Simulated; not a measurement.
# AlCl2(vinyl) (C₂H₃AlCl₂): single points with varied inputs

How do the results and run time of AlCl2(vinyl) (C₂H₃AlCl₂) respond when the settings are drawn wide?

The runs use an electronic-structure code, Gaussian basis; the settings change from run to run.

## (1) The relaxed structure

An earlier PBE0-D4/def2-SVP relaxation fixed the geometry.

8 atoms, charge 0, spin multiplicity 1.

Atoms are counted from 1 here; the program's logs count them from 0.

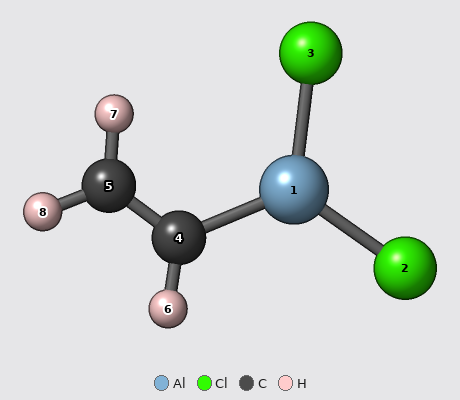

The geometry (aluminium light blue, chlorine green, carbon dark grey, hydrogen pink); atoms are numbered from 1 in the order of the file.

## (2) wB97/6-31G

Set apart from the defaults: finite nuclei, high accuracy.

Contents of in.yaml:

```yaml
crystal:
  periodic: [false, false, false]
  atoms:
    - {symbol: Al, position_ang: [0.926750, 1.030951, -0.263542]}
    - {symbol: Cl, position_ang: [2.906356, 1.323007, -0.882207]}
    - {symbol: Cl, position_ang: [-0.232038, 2.730328, 0.149515]}
    - {symbol: C, position_ang: [0.149569, -0.716412, -0.065670]}
    - {symbol: C, position_ang: [-1.124138, -0.870081, 0.329371]}
    - {symbol: H, position_ang: [0.731103, -1.624638, -0.273321]}
    - {symbol: H, position_ang: [-1.771793, -0.014711, 0.557340]}
    - {symbol: H, position_ang: [-1.585798, -1.858434, 0.448526]}
basis:
  gaussian: {orbitals: 6-31G, nuclear_model: gaussian}
hamiltonian: {xc: {name: wB97}}
accuracy: high
scf: {omitted_lower_state_checks: [starts]}
output: {forces: true}
```

The run is started by

```sh
$ dft run in.yaml --threads 4 --pin off --events-out ev --progress --plain --max-ram 3916MiB
```

Log, cut to the lines that bear on the results:

```text
Functional definition: wB97
  name "wB97"
  cite "Chai & Head-Gordon, J. Chem. Phys. 128, 084106 (2008) doi:10.1063/1.2834918"
  cite "Becke, J. Chem. Phys. 107, 8554 (1997) doi:10.1063/1.475007"
[...]
  # The coefficients of nought are those of the uniform gas.
[...]
      + integral(e_c_pw_opposite_spin*poly(b97_u_opposite, 1, cos1, cos2, cos3, cos4))
[...]
1526 factors; integrals over basis functions are off by at most 5.7e-9 eV
547 factors; integrals over basis functions are off by at most 2.1e-9 eV
[...]
mean field -33763.84533489 eV, -1240.7984301008 hartree, gradient 5.3e-8 eV, S^2 0.000000; 0 other end points of the search recorded, 0 dependent functions left out
[...]
reference -33763.84533387 eV, -1240.7984300633 hartree; 31, 31 occupied and 32, 32 virtual orbitals, 1526 factors
Total energy: -33763.84533387 eV, -1240.7984300633 hartree
Atom 0 at     0.926750     1.030951    -0.263542 Å, force    -0.433093    -1.251023     0.103931 eV/Å
Atom 1 at     2.906356     1.323007    -0.882207 Å, force     1.188681     0.197996    -0.370662 eV/Å
Atom 2 at    -0.232038     2.730328     0.149515 Å, force    -0.690757     1.001903     0.245746 eV/Å
Atom 3 at     0.149569    -0.716412    -0.065670 Å, force     0.129218    -0.280896    -0.055394 eV/Å
Atom 4 at    -1.124138    -0.870081     0.329371 Å, force    -0.347304    -0.010624     0.123835 eV/Å
Atom 5 at     0.731103    -1.624638    -0.273321 Å, force    -0.042337     0.288172     0.022133 eV/Å
Atom 6 at    -1.771793    -0.014711     0.557340 Å, force     0.085605    -0.188488    -0.036939 eV/Å
Atom 7 at    -1.585798    -1.858434     0.448526 Å, force     0.109986     0.242959    -0.032649 eV/Å
Dipole moment:    -0.360666    -0.647405     0.096414 e Å
Checks for a lower state left out: starts
```

Run time: 7.5 s. Hardware: 4 threads of Arm Neoverse V2, shared host.

Largest force 1.328 eV/Å, dipole 3.59 D.

## (3) PBE0/cc-pVTZ-DK

Set apart from the defaults: charge +1, multiplicity 2, restricted open-shell orbitals, atoms shaken by 0.08 Å, finite nuclei, a point charge of 1.00 e beside it, the search for lower states set to off.

Contents of in.yaml:

```yaml
crystal:
  periodic: [false, false, false]
  atoms:
    - {symbol: Al, position_ang: [0.772811, 1.102375, -0.356669]}
    - {symbol: Cl, position_ang: [3.006927, 1.421256, -0.928133]}
    - {symbol: Cl, position_ang: [-0.170900, 2.826922, 0.153270]}
    - {symbol: C, position_ang: [0.161850, -0.789238, -0.223043]}
    - {symbol: C, position_ang: [-1.201302, -0.951640, 0.357041]}
    - {symbol: H, position_ang: [0.607033, -1.678044, -0.280821]}
    - {symbol: H, position_ang: [-1.727957, 0.071319, 0.496520]}
    - {symbol: H, position_ang: [-1.519404, -1.827622, 0.438114]}
basis:
  gaussian: {orbitals: cc-pVTZ-DK, nuclear_model: gaussian, point_charges: [{charge: 1.00, position_ang: [7.166, 0.853, 0.768]}]}
total_charge: 1
magnetization: {spin_polarized: false, initial_magnetization: 1}
hamiltonian: {xc: {name: PBE0}}
scf: {lower_state_search: off}
output: {forces: true}
```

The command is unchanged.

Log, cut to the lines that bear on the results:

```text
Functional definition: PBE0
  name "PBE0"
  cite "Adamo & Barone, J. Chem. Phys. 110, 6158 (1999) doi:10.1063/1.478522"
  cite "Perdew, Burke & Ernzerhof, Phys. Rev. Lett. 77, 3865 (1996) doi:10.1103/PhysRevLett.77.3865"
  parent pbe
[...]
1427 factors; their error is unknown
[...]
mean field -33832.77339279 eV, -1243.3314895076 hartree, gradient 1.7e-6 eV, S^2 0.750000; 0 other end points of the search recorded, 0 dependent functions left out
[...]
reference -33832.77342407 eV, -1243.3314906571 hartree; 31, 30 occupied and 173, 174 virtual orbitals, 1427 factors
Total energy: -33832.77342407 eV, -1243.3314906571 hartree
Relativity: scalar
Atom 0 at     0.772811     1.102375    -0.356669 Å, force     3.264800     0.578164    -1.059196 eV/Å
Atom 1 at     3.006927     1.421256    -0.928133 Å, force    -2.334290    -0.630795     0.629145 eV/Å
Atom 2 at    -0.170900     2.826922     0.153270 Å, force    -0.471398    -0.143528     0.110453 eV/Å
Atom 3 at     0.161850    -0.789238    -0.223043 Å, force    -4.369906     3.233416     1.970736 eV/Å
Atom 4 at    -1.201302    -0.951640     0.357041 Å, force     4.662972    10.211243    -2.382951 eV/Å
Atom 5 at     0.607033    -1.678044    -0.280821 Å, force     2.446841    -3.473024    -0.702341 eV/Å
Atom 6 at    -1.727957     0.071319     0.496520 Å, force     0.154376    -2.353739     0.289851 eV/Å
Atom 7 at    -1.519404    -1.827622     0.438114 Å, force    -3.514475    -7.463094     1.147439 eV/Å
Dipole moment:    -1.696741    -1.665244     0.308813 e Å
Checks for a lower state left out: stability, starts, cluster_reference, orbital_swaps, neighbouring_geometries, increment
```

It took 7 s on 4 threads of Arm Neoverse V2, shared host; peak memory 0.75 GiB.

Largest force 11.476 eV/Å.

## (4) BHLYP/cc-pVTZ-DK

Set apart from the defaults: atoms shaken by 0.15 Å, the search for lower states set to light.

Contents of in.yaml:

```yaml
crystal:
  periodic: [false, false, false]
  atoms:
    - {symbol: Al, position_ang: [0.889937, 0.914646, -0.142153]}
    - {symbol: Cl, position_ang: [2.899195, 1.706278, -1.074385]}
    - {symbol: Cl, position_ang: [-0.237142, 2.613864, 0.319176]}
    - {symbol: C, position_ang: [0.202838, -0.913410, 0.143810]}
    - {symbol: C, position_ang: [-0.827529, -0.825432, 0.254378]}
    - {symbol: H, position_ang: [0.712498, -1.728659, -0.250391]}
    - {symbol: H, position_ang: [-1.780915, -0.095821, 0.513859]}
    - {symbol: H, position_ang: [-1.406251, -1.930264, 0.193999]}
basis:
  gaussian: {orbitals: cc-pVTZ-DK}
hamiltonian: {xc: {name: BHLYP}}
scf: {lower_state_search: light}
output: {forces: true}
```

Same command.

Log, cut to the lines that bear on the results:

```text
Functional definition: BHLYP
  name "BHLYP"
  cite "Becke, J. Chem. Phys. 98, 1372 (1993) doi:10.1063/1.464304"
  cite "Becke, Phys. Rev. A 38, 3098 (1988) doi:10.1103/PhysRevA.38.3098"
  cite "Lee, Yang & Parr, Phys. Rev. B 37, 785 (1988) doi:10.1103/PhysRevB.37.785"
[...]
1562 factors; their error is unknown
[...]
mean field -33853.36857827 eV, -1244.0883486141 hartree, gradient 3.9e-5 eV, S^2 0.000000; 0 other end points of the search recorded, 0 dependent functions left out
[...]
reference -33853.36877294 eV, -1244.0883557681 hartree; 31, 31 occupied and 173, 173 virtual orbitals, 1562 factors
Total energy: -33853.36877294 eV, -1244.0883557681 hartree
Relativity: scalar
Atom 0 at     0.889937     0.914646    -0.142153 Å, force     2.520981     1.074439    -0.614605 eV/Å
Atom 1 at     2.899195     1.706278    -1.074385 Å, force    -1.982494    -1.080243     0.881396 eV/Å
Atom 2 at    -0.237142     2.613864     0.319176 Å, force    -0.150176    -0.202261     0.037891 eV/Å
Atom 3 at     0.202838    -0.913410     0.143810 Å, force    38.021912     0.979039    -5.181731 eV/Å
Atom 4 at    -0.827529    -0.825432     0.254378 Å, force   -43.431756    -1.009151     5.323536 eV/Å
Atom 5 at     0.712498    -1.728659    -0.250391 Å, force     1.028103    -1.166374     0.162606 eV/Å
Atom 6 at    -1.780915    -0.095821     0.513859 Å, force     3.465832    -1.130061    -0.678020 eV/Å
Atom 7 at    -1.406251    -1.930264     0.193999 Å, force     0.527597     2.534611     0.068926 eV/Å
Dipole moment:    -0.457824    -0.619561     0.136835 e Å
```

Wall time 4 s (4 threads of Arm Neoverse V2, shared host); peak memory 0.61 GiB.

Largest force 43.768 eV/Å, dipole 3.76 D.

## (5) wB97X/aug-cc-pVDZ

Options: atoms shaken by 0.15 Å.

Contents of in.yaml:

```yaml
crystal:
  periodic: [false, false, false]
  atoms:
    - {symbol: Al, position_ang: [0.956508, 1.006334, -0.174007]}
    - {symbol: Cl, position_ang: [3.071887, 1.218303, -0.794859]}
    - {symbol: Cl, position_ang: [-0.278438, 2.821325, 0.005980]}
    - {symbol: C, position_ang: [0.181584, -0.459559, -0.232319]}
    - {symbol: C, position_ang: [-1.000601, -0.797553, 0.118583]}
    - {symbol: H, position_ang: [0.899190, -1.282643, -0.470175]}
    - {symbol: H, position_ang: [-1.867021, -0.193771, 0.365688]}
    - {symbol: H, position_ang: [-1.760262, -1.819465, 0.444546]}
basis:
  gaussian: {orbitals: aug-cc-pVDZ}
hamiltonian: {xc: {name: wB97X}}
scf: {omitted_lower_state_checks: [starts]}
output: {forces: true}
```

Same command.

Log, cut to the lines that bear on the results:

```text
Functional definition: wB97X
  name "wB97X"
  cite "Chai & Head-Gordon, J. Chem. Phys. 128, 084106 (2008) doi:10.1063/1.2834918"
  cite "Becke, J. Chem. Phys. 107, 8554 (1997) doi:10.1063/1.475007"
[...]
  # The coefficients of nought are those of the uniform gas.
[...]
      + exact_x_lr(omega)
[...]
      + integral(e_c_pw_opposite_spin*poly(b97_u_opposite, 1, cos1, cos2, cos3, cos4))
[...]
1534 factors; integrals over basis functions are off by at most 8.2e-4 eV
607 factors; integrals over basis functions are off by at most 9.8e-6 eV
[...]
mean field -33765.70550213 eV, -1240.8667899860 hartree, gradient 3.1e-5 eV, S^2 0.000000; 0 other end points of the search recorded, 0 dependent functions left out
[...]
reference -33765.70543756 eV, -1240.8667876131 hartree; 31, 31 occupied and 123, 123 virtual orbitals, 1534 factors
Total energy: -33765.70543756 eV, -1240.8667876131 hartree
Atom 0 at     0.956508     1.006334    -0.174007 Å, force     3.561262     8.028879    -0.767382 eV/Å
Atom 1 at     3.071887     1.218303    -0.794859 Å, force    -1.281101    -0.098829     0.583374 eV/Å
Atom 2 at    -0.278438     2.821325     0.005980 Å, force     0.793915    -0.779671     0.096992 eV/Å
Atom 3 at     0.181584    -0.459559    -0.232319 Å, force     0.890442    -6.954139    -1.251738 eV/Å
Atom 4 at    -1.000601    -0.797553     0.118583 Å, force    -7.728969    -3.713693     2.836451 eV/Å
Atom 5 at     0.899190    -1.282643    -0.470175 Å, force    -0.416136     0.082119     0.253601 eV/Å
Atom 6 at    -1.867021    -0.193771     0.365688 Å, force     0.567100     1.928272    -0.121671 eV/Å
Atom 7 at    -1.760262    -1.819465     0.444546 Å, force     3.613487     1.507061    -1.629628 eV/Å
Dipole moment:    -0.338266    -0.616163     0.230335 e Å
Checks for a lower state left out: starts
```

Wall time 7 s (4 threads of Arm Neoverse V2, shared host); peak memory 0.6 GiB.

Largest force 9.032 eV/Å, dipole 3.55 D.

## (6) The runs in one table

```
            level  charge  multiplicity              geometry  functions  energy (eV)   time
       wB97/6-31G       0             1               relaxed         63   -33763.845  7.5 s
  PBE0/cc-pVTZ-DK       1             2  shaken, point charge        204   -33832.773    7 s
 BHLYP/cc-pVTZ-DK       0             1                shaken        204   -33853.369    4 s
wB97X/aug-cc-pVDZ       0             1                shaken        154   -33765.705    7 s
```

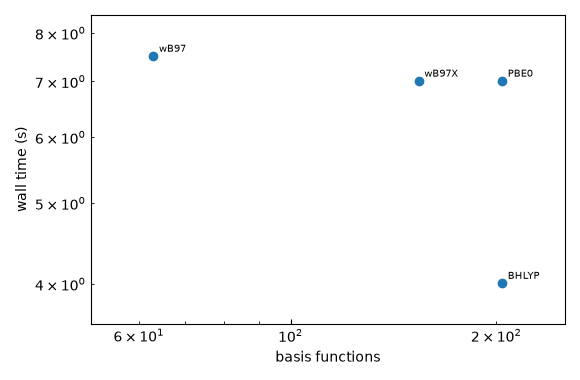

Wall time against the number of basis functions (shared host).

## (7) Results

```
quantity                  value
    runs                      4
quickest  BHLYP/cc-pVTZ-DK, 4 s
 slowest      wB97/6-31G, 7.5 s
```

What this shows: The runs differ in state or geometry as well as level, so their energies can't be set against each other. The times lie within a factor of two. At the PBE0-D4/def2-SVP geometry and in the same state, runs without warnings or point charges leave forces up to 1.33 eV/Å (wB97/6-31G), against 43.8 eV/Å where the atoms were moved.
